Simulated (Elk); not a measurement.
# Electronic density of states of MnF₂

MnF₂ in the tetragonal space group P4₂/mnm, a = 4.874 Å and c = 3.311 Å. A PBE+U calculation with U = 4 eV on Mn d in Elk (8 × 8 × 8 k-points). Zero is the top of the valence band.

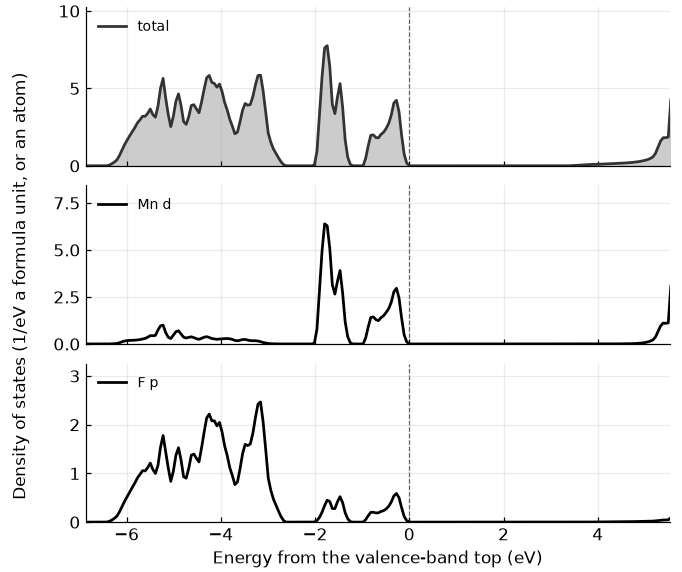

On the mesh of the run the filled and the empty states are 3.48 eV apart. The filled states reach without a break from zero down to about −0.9 eV and hold 2 electrons a formula unit; taken together they are mostly Mn d (about 70 %), then F p (25 %). Below them, between −2.0 and −1.3 eV, lie states for 3 electrons: mostly Mn d (about 80 %), then F p (15 %). Below them, between −6.4 and −2.7 eV, lie states for 12 electrons: mostly F p (about 75 %). Gaps from PBE+U hang on the choice of U and are often still too small. The moments cancel, and both spins have the same total. The cell that ran holds 6 atoms. The curves by orbital and the shares of the total count only what lies inside spheres round the atoms; the rest lies between them.

The run (Elk, PBE+U, LAPW, spin-polarised, MnF2, 6 atoms, k-mesh 8×8×8) took 3.5 min on 4 threads of Arm Neoverse V2, shared host.
